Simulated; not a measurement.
# Al2H (doublet): wave-function methods side by side at distance Al1–H3 = 1.478 Å, cc-pVDZ, part 2 of 2

Gaussian basis; cc-pVDZ, core rule «outside noble gas», up to 10 orbitals frozen. Earlier steps stand in the parts before.

**9. CASSCF and MRCISD+Q, 3 electrons in 3 orbitals**

Contents of in.yaml:

```yaml
crystal:
  periodic: [false, false, false]
  atoms:
    - {symbol: Al, position_ang: [0.000000, 0.000000, 0.399646]}
    - {symbol: Al, position_ang: [0.000000, 0.000000, -2.277292]}
    - {symbol: H, position_ang: [0.000000, 0.000000, 1.877646]}
basis:
  gaussian: {orbitals: cc-pVDZ}
magnetization: {spin_polarized: false, initial_magnetization: 1}
correlation: {method: fic_mrcisd_q, electrons: outside_noble_gas, active_space: {window: {electrons: 3, orbitals: 3}}}
```

The run is started by

```console
$ dft run in.yaml --threads 1 --pin off --events-out ev --progress --plain --max-ram 2393MiB
```

What it wrote (excerpt; [...] marks lines left out):

```text
Functional definition: HF
  name "HF"
  cite "Fock, Z. Phys. 61, 126 (1930) doi:10.1007/BF01340294"
  parent pbe
[...]
406 factors; integrals over basis functions are off by at most 1.2e-3 eV
[...]
mean field -13179.51489750 eV, -484.3382390871 hartree, gradient 7.9e-6 eV, S^2 0.750000; 4 other end points of the search recorded, 0 dependent functions left out
reference -13179.51489750 eV, -484.3382390871 hartree; 14, 13 occupied and 27, 28 virtual orbitals, 406 factors
state -13179.95766620 eV, -484.3545105368 hartree
contracted CI cycle   1: correlation 0.00000000 eV, 0.0000000000 hartree, residual 1.02e1 eV
contracted CI cycle   2: correlation -2.76276523 eV, -0.1015297497 hartree, residual 1.85e0 eV
contracted CI cycle   3: correlation -2.89544206 eV, -0.1064055331 hartree, residual 6.73e-1 eV
contracted CI cycle   4: correlation -2.91316775 eV, -0.1070569404 hartree, residual 2.65e-1 eV
[...]
contracted CI cycle   7: correlation -3.03371359 eV, -0.1114869180 hartree, residual 1.84e-2 eV
contracted CI cycle   8: correlation -3.03372512 eV, -0.1114873417 hartree, residual 8.23e-3 eV
contracted CI cycle   9: correlation -3.03372739 eV, -0.1114874251 hartree, residual 3.39e-3 eV
contracted CI cycle  10: correlation -3.03372779 eV, -0.1114874400 hartree, residual 1.44e-3 eV
contracted CI cycle  11: correlation -3.03372786 eV, -0.1114874424 hartree, residual 5.61e-4 eV
state -13179.83164429 eV, -484.3498793170 hartree; corrected -13183.22954032 eV, -484.4747496928 hartree
state -13179.83164429 eV, -484.3498793170 hartree; corrected -13183.22954032 eV, -484.4747496928 hartree
the orbitals are reached from a further start. From the first start the search ends at -13179.95764000 eV, -484.3545095738 hartree
WARN: the results are in doubt because another end's mean lies 0.126 eV lower, and its corrected mean 0.026 eV higher
Total energy: -13183.22954032 eV, -484.4747496928 hartree
In doubt: another end's mean lies 0.126 eV lower, and its corrected mean 0.026 eV higher
```

It took 1.6 s on 1 thread of Intel Xeon Platinum 8488C, shared host.

From the report: 2 determinants; active occupations 1.95, 1.00, 0.05. The program marks this result as in doubt; its last lines say why.

**10. CASSCF and NEVPT2, 3 electrons in 3 orbitals**

in.yaml, as its differences from that of step 9:

```diff
@@ -9,2 +9,2 @@
 magnetization: {spin_polarized: false, initial_magnetization: 1}
-correlation: {method: fic_mrcisd_q, electrons: outside_noble_gas, active_space: {window: {electrons: 3, orbitals: 3}}}
+correlation: {method: sc_nevpt2, electrons: outside_noble_gas, active_space: {window: {electrons: 3, orbitals: 3}}}
```

Same command.

What it wrote (excerpt; [...] marks lines left out):

```text
Functional definition: HF
  name "HF"
  cite "Fock, Z. Phys. 61, 126 (1930) doi:10.1007/BF01340294"
  parent pbe
[...]
406 factors; integrals over basis functions are off by at most 1.2e-3 eV
[...]
mean field -13179.51489750 eV, -484.3382390871 hartree, gradient 7.9e-6 eV, S^2 0.750000; 4 other end points of the search recorded, 0 dependent functions left out
reference -13179.51489750 eV, -484.3382390871 hartree; 14, 13 occupied and 27, 28 virtual orbitals, 406 factors
state -13179.95766620 eV, -484.3545105368 hartree
state -13179.95766620 eV, -484.3545105368 hartree; corrected -13182.17124448 eV, -484.4358580382 hartree
state -13179.83164429 eV, -484.3498793170 hartree
state -13179.83164429 eV, -484.3498793170 hartree; corrected -13182.13593527 eV, -484.4345604485 hartree
state -13179.95766620 eV, -484.3545105368 hartree; corrected -13182.17124448 eV, -484.4358580382 hartree
Total energy: -13182.17124448 eV, -484.4358580382 hartree
```

Run time: 1.3 s. Hardware: 1 thread of Intel Xeon Platinum 8488C, shared host.

From the report: 4 determinants; active occupations 1.92, 1.00, 0.08.

**11. CASSCF and MRCISD+Q, 7 electrons in 9 orbitals**

in.yaml, as its differences from that of step 10:

```diff
@@ -9,2 +9,2 @@
 magnetization: {spin_polarized: false, initial_magnetization: 1}
-correlation: {method: sc_nevpt2, electrons: outside_noble_gas, active_space: {window: {electrons: 3, orbitals: 3}}}
+correlation: {method: fic_mrcisd_q, electrons: outside_noble_gas, active_space: {window: {electrons: 7, orbitals: 9}, shells: [{species: Al, l: s, shell: 3}, {species: Al, l: p, shell: 3}, {species: H, l: s, shell: 1}]}}
```

Same command.

What it wrote (excerpt; [...] marks lines left out):

```text
Functional definition: HF
  name "HF"
  cite "Fock, Z. Phys. 61, 126 (1930) doi:10.1007/BF01340294"
  parent pbe
[...]
743 factors; integrals over basis functions are off by at most 1.9e-7 eV
[...]
mean field -13179.51492062 eV, -484.3382399368 hartree, gradient 9.2e-6 eV, S^2 0.750000; 4 other end points of the search recorded, 0 dependent functions left out
reference -13179.51492062 eV, -484.3382399368 hartree; 14, 13 occupied and 27, 28 virtual orbitals, 743 factors
state -13181.33229490 eV, -484.4050272097 hartree
contracted CI cycle   1: correlation 0.00000000 eV, 0.0000000000 hartree, residual 8.16e0 eV
contracted CI cycle   2: correlation -1.68200244 eV, -0.0618124494 hartree, residual 1.90e0 eV
contracted CI cycle   3: correlation -1.77480625 eV, -0.0652229267 hartree, residual 4.56e-1 eV
contracted CI cycle   4: correlation -1.77968699 eV, -0.0654022906 hartree, residual 1.22e-1 eV
contracted CI cycle   5: correlation -1.78002926 eV, -0.0654148686 hartree, residual 3.41e-2 eV
contracted CI cycle   6: correlation -1.78005497 eV, -0.0654158134 hartree, residual 9.85e-3 eV
contracted CI cycle   7: correlation -1.78005700 eV, -0.0654158880 hartree, residual 2.66e-3 eV
contracted CI cycle   8: correlation -1.78005716 eV, -0.0654158942 hartree, residual 7.81e-4 eV
state -13181.33229490 eV, -484.4050272097 hartree; corrected -13183.21923822 eV, -484.4743710977 hartree
Total energy: -13183.21923822 eV, -484.4743710977 hartree
Checks for a lower state left out: starts, orbital_swaps
```

Wall time 3.8 s (1 thread of Intel Xeon Platinum 8488C, shared host); peak memory 0.36 GiB.

From the report: 2,652 determinants; active occupations 1.98, 1.94, 1.87, 0.99, 0.07, 0.05, 0.05, 0.04, 0.01.

**12. CASSCF and NEVPT2, 7 electrons in 9 orbitals**

Contents of in.yaml:

```yaml
crystal:
  periodic: [false, false, false]
  atoms:
    - {symbol: Al, position_ang: [0.000000, 0.000000, 0.399646]}
    - {symbol: Al, position_ang: [0.000000, 0.000000, -2.277292]}
    - {symbol: H, position_ang: [0.000000, 0.000000, 1.877646]}
basis:
  gaussian: {orbitals: cc-pVDZ}
magnetization: {spin_polarized: false, initial_magnetization: 1}
correlation: {method: sc_nevpt2, electrons: outside_noble_gas, active_space: {window: {electrons: 7, orbitals: 9}, shells: [{species: Al, l: s, shell: 3}, {species: Al, l: p, shell: 3}, {species: H, l: s, shell: 1}]}}
```

The command is unchanged.

What it wrote:

```text
Functional definition: HF
  name "HF"
  cite "Fock, Z. Phys. 61, 126 (1930) doi:10.1007/BF01340294"
  parent pbe
  exchange = exact_x
  correlation = 0
743 factors; integrals over basis functions are off by at most 1.9e-7 eV
mean field evaluation 1: about -13178.9870 eV, gradient 7.1e0 eV
mean field evaluation 2: about -13178.9881 eV, gradient 7.1e0 eV
mean field evaluation 4: about -13179.4972 eV, gradient 8.1e-1 eV
mean field evaluation 8: about -13179.5149 eV, gradient 6.0e-3 eV
mean field evaluation 16: about -13179.5149 eV, gradient 1.1e-3 eV
mean field -13179.51492062 eV, -484.3382399368 hartree, gradient 9.2e-6 eV, S^2 0.750000; 4 other end points of the search recorded, 0 dependent functions left out
reference -13179.51492062 eV, -484.3382399368 hartree; 14, 13 occupied and 27, 28 virtual orbitals, 743 factors
state -13181.33229490 eV, -484.4050272097 hartree
state -13181.33229490 eV, -484.4050272097 hartree; corrected -13182.62963461 eV, -484.4527035645 hartree
Total energy: -13182.62963461 eV, -484.4527035645 hartree
Checks for a lower state left out: starts, orbital_swaps
```

Wall time 2.5 s (1 thread of Intel Xeon Platinum 8488C, shared host).

From the report: 2,652 determinants; active occupations 1.98, 1.94, 1.87, 0.99, 0.07, 0.05, 0.05, 0.04, 0.01.

**13. How many determinants matter**

Natural occupations of the CASSCF valence state about the gap (report; correlated orbitals 1 to 9): 1.980, 1.941, 1.872, 0.992, 0.069, 0.050, 0.047, 0.037, 0.013. The count of effectively unpaired electrons, Σ n²(2 − n)², is 1.11; a single determinant of this spin has 1.

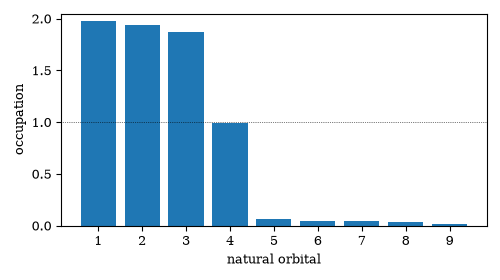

Natural occupations of the CASSCF valence state.

**14. All levels against the top one**

The yardstick is UCCSDT(Q), where the cluster series has nearly closed. Rows without a time come out of other runs: HF, MP2 and CCSD of CCSD(T), CCSDT of CCSDT(Q), CASSCF and MRCISD of the multireference runs.

Differences are taken before rounding.

```
          method  energy from the lowest RHF (kcal/mol)  from UCCSDT(Q) (kcal/mol)    time
             RHF                                   0.00                     +85.42        
             UHF                                  -2.69                     +82.73  0.64 s
            RMP2                                 -60.80                     +24.62        
            UMP2                                 -60.36                     +25.06        
            CISD                                 -75.96                      +9.46   0.6 s
           RCCSD                                 -81.51                      +3.92        
           UCCSD                                 -81.55                      +3.88        
        RCCSD(T)                                 -84.32                      +1.10   1.2 s
        UCCSD(T)                                 -84.31                      +1.12     3 s
         BCCD(T)                                 -84.34                      +1.09   1.3 s
          RCCSDT                                 -85.26                      +0.17        
          UCCSDT                                 -85.26                      +0.16        
       RCCSDT(Q)                                 -85.42                       0.00   4.3 s
       UCCSDT(Q)                                 -85.42                          0   6.5 s
     CASSCF pair                                 -10.21                     +75.21        
     NEVPT2 pair                                 -61.26                     +24.17   1.3 s
  CASSCF valence                                 -41.91                     +43.51        
  NEVPT2 valence                                 -71.83                     +13.60   2.5 s
  MRCISD valence                                 -82.96                      +2.46        
MRCISD+Q valence                                 -85.42                       0.00   3.8 s
```

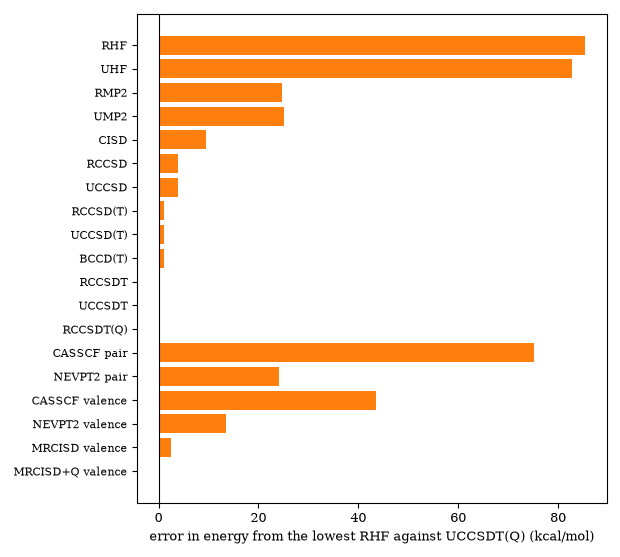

Deviations from UCCSDT(Q), method by method.

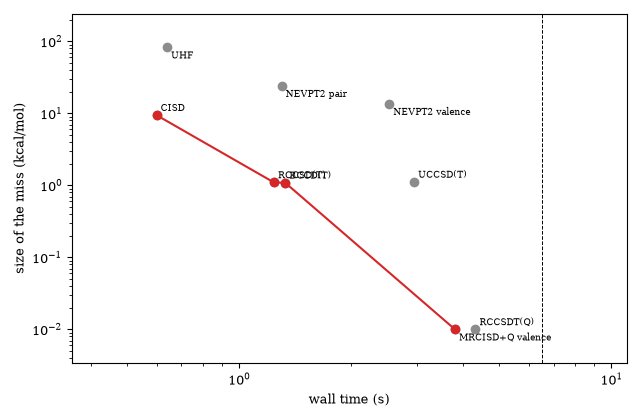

Miss against cost. Red marks the levels that no quicker level drawn beats (of those quicker than the yardstick), and the dashed line is the time of UCCSDT(Q). Misses under 0.01 kcal/mol are drawn at that value. Times are from a shared host.

Not comparable, so not listed: CASSCF and MRCISD+Q, 3 electrons in 3 orbitals (they don't share determinant, frozen orbitals or solution with the rows shown, or repeat one).

**15. Results**

The summary covers parts 1 to 2.

| quantity | value |
| --- | --- |
| UCCSDT(Q) below the RHF energy | -3.7043 eV |
| RMP2 from UCCSDT(Q) | +24.62 kcal/mol |
| UMP2 from UCCSDT(Q) | +25.06 kcal/mol |
| RCCSD from UCCSDT(Q) | +3.92 kcal/mol |
| RCCSD(T) from UCCSDT(Q) | +1.10 kcal/mol |
| UCCSD(T) from UCCSDT(Q) | +1.12 kcal/mol |
| RCCSDT(Q) from UCCSDT(Q) | 0.00 kcal/mol |
| NEVPT2 pair from UCCSDT(Q) | +24.17 kcal/mol |
| NEVPT2 valence from UCCSDT(Q) | +13.60 kcal/mol |
| MRCISD+Q valence from UCCSDT(Q) | 0.00 kcal/mol |
| levels within 1 kcal/mol (43 meV) | RCCSDT, UCCSDT, RCCSDT(Q), MRCISD+Q valence |
| T1 diagnostic | 0.023 |
| effectively unpaired electrons | 1.11 |

What this shows: RCCSD(T) lands +1.10 kcal/mol from the yardstick (1.3 % of the correlation energy). One determinant dominates. Of the multireference levels listed MRCISD+Q valence comes nearest in total energy (0.00 kcal/mol), which doesn't show that its space is the better one. Coupled cluster took another determinant than the lowest Hartree-Fock one. These misses are within one basis, not against nature; the frozen cores of restricted and unrestricted runs differ, which can shift their rows.

MRCISD+Q valence reaches 0.00 kcal/mol from the reference in 3.8 s, where UCCSDT(Q) took 6.5 s; the quickest level in the cost chart, CISD, takes 0.6 s and misses by 9.46 kcal/mol.
